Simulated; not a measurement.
**Ir: a line through a two-coordinate scan**

How does the energy of Ir (P6_3/mmc, No. 194; 2 atoms in the cell) vary with lattice constant a (and b), at lattice constant c = 4.313 Å?

This is Ir in the hcp structure; at room conditions it is fcc.

Computed with an electronic-structure code (DFT LDA, scalar-relativistic, plane waves, PAW, unless a step's input says otherwise).

16 further runs of the same task are left out: 16 set aside as unsound or not needed.

## Step 1: The starting structure

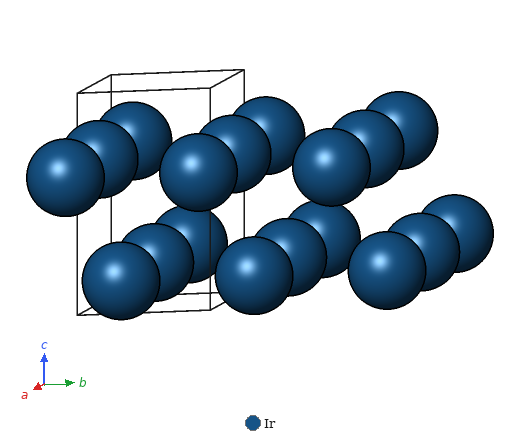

Start, viewed slightly off an axis; iridium blue. 3×3×1 cells are drawn.

As a file:

```xyz
2
Lattice="2.7053 0.0000 0.0000 -1.3526 2.3428 0.0000 0.0000 0.0000 4.3862" Properties=species:S:1:pos:R:3 pbc="T T T"
Ir    1.3526    0.7809    3.2897
Ir    0.0000    1.5619    1.0966
```

It goes back to an entry of the Materials Project, which need not be the stable form.

This cell was relaxed beforehand with the same method: volume 13.90 Å³/atom, gap on the mesh none (metal).

## Step 2: The scan

The energy is mapped over the lattice constants a and c of the conventional cell.

- lattice constant a (and b): 7 values from 2.516 to 2.895 Å
- lattice constant c: 7 values from 4.167 to 4.606 Å

Nothing else is relaxed (symmetry fixes all fractional coordinates). Energies count from the relaxed crystal. Points are written as (first, second).

## Step 3: The run at (2.516 Å, 4.313 Å)

The input, input.yaml:

```yaml
crystal:
  lattice:
    - [2.5159, 0.0, 0.0]
    - [-1.25795, 2.1788333134, 0.0]
    - [0.0, 0.0, 4.3131]
  atoms:
    - { symbol: Ir, position: [0.6666666667, 0.3333333333, 0.75] }
    - { symbol: Ir, position: [0.3333333333, 0.6666666667, 0.25] }
basis:
  ecutwfc: 420
kpoints:
  mp_grid: { grid: [18, 18, 10] }
hamiltonian:
  xc: lda
scf:
  occupations: { method: gaussian, width: 0.15 }
output:
  forces: true
  stress: true
  eigenvalues: true
```

Run with:

```
$ dft run input.yaml --threads 1 --pin off --max-ram 2048MiB --backend cpu --events-out ev --progress --plain --runs-dir out
```

Output, cut to the lines that bear on the results:

```text
Warning: RAYON_NUM_THREADS=1 ignored (pool sized by the plan → 1); use --threads N
[...]
Pseudopotentials: kind: paw
Pseudopotential: Ir, paw, valence charge 17, recommended cutoff 420 eV (normal), Ir.paw
Functional definition: SPW92
[...]
Crystal: 2 atoms, lattice volume = 23.643 Å³
Basis set: ecut = 420 eV, 477 PW (Γ)
Bands: 21, of which v1, the nominal top of the filled ones, is band 17 counted from 1 (16 counted from 0)
Symmetry: 24 space group operations
Space group: P63/mmc (ITA 194), of the structure as read, at distance tolerance 2.9e-5 Å
k-points: 222 of 3240
[...]
SCF iter   1: F=—  HF=-23325.456329 eV  |F-HF|=—  |Δ(HF+E_count)|=         —  Δρ=1.10e-2  dr2=6.03e-3  ethr=1.77e-3  ⟨swp⟩=4.9  Hψ=19422  notcnv=0
[...]
SCF iter   6: F=-23325.457586 eV  HF=-23325.457586 eV  |F-HF|=7.93e-10  |Δ(HF+E_count)|=   3.16e-9  Δρ=3.66e-6  dr2=1.44e-9  ethr=6.57e-11  ⟨swp⟩=2.5  Hψ=15752  notcnv=0
[...]
SCF converged after 6 iterations
Free energy (F): -23325.457586 eV
[...]
E sigma→0 (E₀):  -23325.447913 eV
Entropy (-TS):   -0.019346 eV (-9.673 meV/atom)
Fermi energy:    31.871732 eV
[...]
--- Forces (eV/Å), atoms counted from 1 ---
  atom   1  Ir     0.00000000    -0.00000000    -0.00000000
  atom   2  Ir     0.00000000     0.00000000     0.00000000
[...]
--- Stress (GPa, compression-positive) ---
      112.906998       0.000000      -0.000000
        0.000000     112.906998      -0.000000
       -0.000000      -0.000000      70.418871
  P = ⅓ Tr σ = 98.7443 GPa (987.443 kbar)
--- Band table (eV; the first three rows and the last of 222) ---
  k-point 0: bands = ["-61.7241", "-61.6019", "-19.2597", "-18.0008", "-18.0008", "-17.9489", "-17.8485", "-17.8485", "18.6729", "21.5225", "26.0356", "26.8840", "26.8840", "27.6068", "27.6068", "29.4290", "29.4290", "30.1392", "32.3958", "32.3958", "40.0390"]
[...]
```

It took 5 s on 1 thread of AMD EPYC 7R43 (Zen 3), shared host; peak memory 0.4 GiB.

That is 592 meV/atom from the zero.

## Step 4: Grid point (2.579 Å, 4.313 Å)

input.yaml, as its differences from that of step 3:

```diff
@@ -2,4 +2,4 @@
   lattice:
-    - [2.5159, 0.0, 0.0]
-    - [-1.25795, 2.1788333134, 0.0]
+    - [2.579, 0.0, 0.0]
+    - [-1.2895, 2.2334795163, 0.0]
     - [0.0, 0.0, 4.3131]
@@ -20 +20,5 @@
   eigenvalues: true
+  write_density: true
+  write_potential: true
+  elf: true
+  volumetric_format: npy
```

Run with:

```
$ dft run input.yaml --threads 1 --pin off --max-ram 2048MiB --backend cpu --events-out ev --progress --plain --runs-dir out
```

Output, cut to the lines that bear on the results:

```text
Warning: RAYON_NUM_THREADS=1 ignored (pool sized by the plan → 1); use --threads N
[...]
Pseudopotentials: kind: paw
Pseudopotential: Ir, paw, valence charge 17, recommended cutoff 420 eV (normal), Ir.paw
Functional definition: SPW92
[...]
Crystal: 2 atoms, lattice volume = 24.844 Å³
Basis set: ecut = 420 eV, 501 PW (Γ)
Bands: 21, of which v1, the nominal top of the filled ones, is band 17 counted from 1 (16 counted from 0)
Symmetry: 24 space group operations
Space group: P63/mmc (ITA 194), of the structure as read, at distance tolerance 2.9e-5 Å
k-points: 222 of 3240
[...]
SCF iter   1: F=—  HF=-23326.119356 eV  |F-HF|=—  |Δ(HF+E_count)|=         —  Δρ=1.04e-2  dr2=5.66e-3  ethr=1.77e-3  ⟨swp⟩=4.9  Hψ=19294  notcnv=0
[...]
SCF iter   6: F=-23326.120791 eV  HF=-23326.120791 eV  |F-HF|=1.96e-10  |Δ(HF+E_count)|=  3.64e-11  Δρ=1.92e-6  dr2=3.74e-10  ethr=2.37e-11  ⟨swp⟩=5.4  Hψ=26398  notcnv=0
[...]
SCF converged after 6 iterations
Free energy (F): -23326.120791 eV
[...]
E sigma→0 (E₀):  -23326.110995 eV
Entropy (-TS):   -0.019593 eV (-9.797 meV/atom)
Fermi energy:    30.056814 eV
[...]
--- Forces (eV/Å), atoms counted from 1 ---
  atom   1  Ir     0.00000000    -0.00000000     0.00000000
  atom   2  Ir     0.00000000     0.00000000     0.00000000
[...]
--- Stress (GPa, compression-positive) ---
       66.399369       0.000000       0.000000
        0.000000      66.399369       0.000000
        0.000000       0.000000      47.308020
  P = ⅓ Tr σ = 60.0356 GPa (600.356 kbar)
--- Band table (eV; the first three rows and the last of 222) ---
  k-point 0: bands = ["-63.3947", "-63.2857", "-20.8496", "-19.7730", "-19.7730", "-19.6716", "-19.6231", "-19.6231", "17.3737", "20.3176", "24.8782", "25.3741", "25.3741", "26.1087", "26.1087", "27.4879", "27.4879", "28.6495", "30.4636", "30.4636", "37.9967"]
[...]
```

Run time: 5.5 s. Hardware: 1 thread of AMD EPYC 7R43 (Zen 3), shared host; peak memory 0.42 GiB.

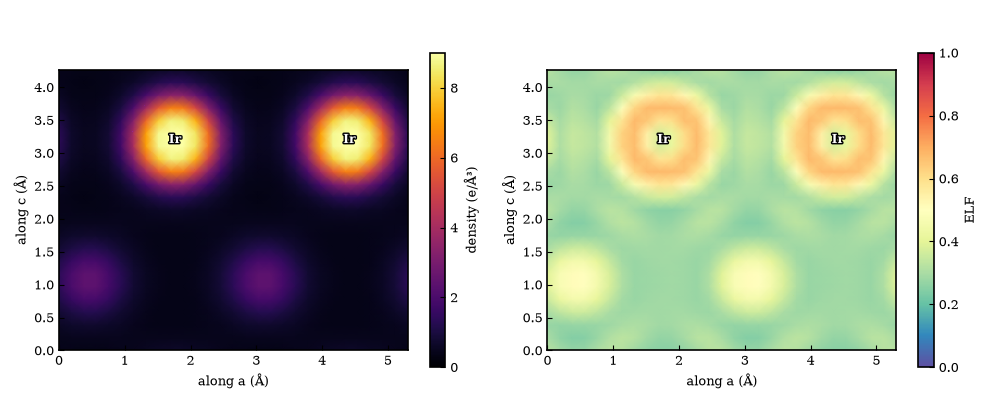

Density (left) and ELF (right) in a lattice plane of the grid's cell (edges 2.65 and 4.27 Å, at 0.333 of the third edge), which holds Ir. Only atoms in the plane are labelled. Both are smooth fields of the valence electrons: close to the nuclei they are not physical.

On the map this point reads 261 meV/atom.

## Step 5: Changed: mp_grid.grid [27, 27, 15], mp_grid.shift [0.5, 0.5, 0.5]

input.yaml, as its differences from that of step 4:

```diff
@@ -11,3 +11,3 @@
 kpoints:
-  mp_grid: { grid: [18, 18, 10] }
+  mp_grid: { grid: [27, 27, 15], shift: [0.5, 0.5, 0.5] }
 hamiltonian:
@@ -18,7 +18,3 @@
   forces: true
+  eigenvalues: true
   stress: true
-  eigenvalues: true
-  write_density: true
-  write_potential: true
-  elf: true
-  volumetric_format: npy
```

Run with:

```
$ dft run input.yaml --threads 1 --pin off --max-ram 2048MiB --backend cpu --events-out ev --progress --plain --runs-dir out
```

Output, cut to the lines that bear on the results:

```text
Warning: crystal.symmetry: narrowed to the stabiliser of the k-point mesh — unitary ops 24 → 8; excluded 16 operations that carry a point of the 27×27×15 mesh (shift [0.5, 0.5, 0.5]) off the mesh (the run samples exactly the mesh kpoints.mp_grid names, as under crystal.symmetry.detect: [...]
Warning: RAYON_NUM_THREADS=1 ignored (pool sized by the plan → 1); use --threads N
[...]
Pseudopotentials: kind: paw
Pseudopotential: Ir, paw, valence charge 17, recommended cutoff 420 eV (normal), Ir.paw
Functional definition: SPW92
[...]
Crystal: 2 atoms, lattice volume = 24.844 Å³
Basis set: ecut = 420 eV, 501 PW (Γ)
Bands: 21, of which v1, the nominal top of the filled ones, is band 17 counted from 1 (16 counted from 0)
Symmetry: 8 space group operations
k-points: 1568 of 10935
[...]
SCF iter   1: F=—  HF=-23326.118348 eV  |F-HF|=—  |Δ(HF+E_count)|=         —  Δρ=1.07e-2  dr2=5.87e-3  ethr=1.77e-3  ⟨swp⟩=4.9  Hψ=134827  notcnv=0
[...]
SCF iter   6: F=-23326.119722 eV  HF=-23326.119722 eV  |F-HF|=3.57e-10  |Δ(HF+E_count)|=  1.93e-10  Δρ=2.51e-6  dr2=6.28e-10  ethr=3.23e-11  ⟨swp⟩=2.1  Hψ=108189  notcnv=0
[...]
SCF converged after 6 iterations
Free energy (F): -23326.119722 eV
[...]
E sigma→0 (E₀):  -23326.109577 eV
Entropy (-TS):   -0.020291 eV (-10.146 meV/atom)
Fermi energy:    30.055281 eV
[...]
--- Forces (eV/Å), atoms counted from 1 ---
  atom   1  Ir    -0.00303061     0.00174972     0.00000000
  atom   2  Ir     0.00303061    -0.00174972     0.00000000
[...]
--- Stress (GPa, compression-positive) ---
       66.229391       0.027034       0.000000
        0.027034      66.260607       0.000000
        0.000000       0.000000      47.655312
  P = ⅓ Tr σ = 60.0484 GPa (600.484 kbar)
--- Band table (eV; the first three rows and the last of 1568) ---
  k-point 0: bands = ["-63.3931", "-63.2852", "-20.8402", "-19.7845", "-19.7769", "-19.6741", "-19.6354", "-19.6264", "17.4366", "20.3663", "24.8397", "25.3889", "25.4106", "26.0680", "26.1416", "27.4483", "27.4652", "28.3233", "30.4825", "30.7996", "38.0601"]
[...]
```

It took 26 s on 1 thread of AMD EPYC 7R43 (Zen 3), shared host; peak memory 0.91 GiB.

| run | ending | energy change | pressure (GPa) | gap (eV) | force (eV/Å) | cycles | time |
| --- | --- | --- | --- | --- | --- | --- | --- |
| step 4 | converged | 0 | 60.0 | 0.00 | 0.00 | 6 | 5.5 s |
| variant | converged | +0.5 meV/atom | 60.0 | 0.00 | 0.00 | 6 | 26 s |

Changing the k-point mesh moves the energy by +0.5 meV/atom. Sampling errors of the energy have no fixed sign.

## Step 6: The run at (2.642 Å, 4.313 Å)

input.yaml, as its differences from that of step 4:

```diff
@@ -2,4 +2,4 @@
   lattice:
-    - [2.579, 0.0, 0.0]
-    - [-1.2895, 2.2334795163, 0.0]
+    - [2.6421, 0.0, 0.0]
+    - [-1.32105, 2.2881257193, 0.0]
     - [0.0, 0.0, 4.3131]
@@ -20,5 +20 @@
   eigenvalues: true
-  write_density: true
-  write_potential: true
-  elf: true
-  volumetric_format: npy
```

Run with:

```
$ dft run input.yaml --threads 1 --pin off --max-ram 2048MiB --backend cpu --events-out ev --progress --plain --runs-dir out
```

Output, cut to the lines that bear on the results:

```text
[...]
SCF converged after 6 iterations
Free energy (F): -23326.488694 eV
[...]
E sigma→0 (E₀):  -23326.478370 eV
Entropy (-TS):   -0.020647 eV (-10.324 meV/atom)
Fermi energy:    28.359337 eV
[...]
--- Forces (eV/Å), atoms counted from 1 ---
  atom   1  Ir     0.00000000    -0.00000000    -0.00000000
  atom   2  Ir     0.00000000     0.00000000     0.00000000
[...]
--- Stress (GPa, compression-positive) ---
       31.203463       0.000000      -0.000000
       -0.000000      31.203463      -0.000000
       -0.000000      -0.000000      28.202610
  P = ⅓ Tr σ = 30.2032 GPa (302.032 kbar)
--- Band table (eV; the first three rows and the last of 222) ---
  k-point 0: bands = ["-64.9604", "-64.8633", "-22.3417", "-21.4152", "-21.4152", "-21.2835", "-21.2682", "-21.2682", "16.1796", "19.1999", "23.7730", "23.9571", "23.9571", "24.6995", "24.6995", "25.6975", "25.6975", "27.2785", "28.6741", "28.6741", "36.0941"]
[...]
```

Wall time 6.3 s (1 thread of AMD EPYC 7R43 (Zen 3), shared host); peak memory 0.41 GiB.

Energy on the map's scale: 77 meV/atom.

(Part 1 of 2 ends here.)
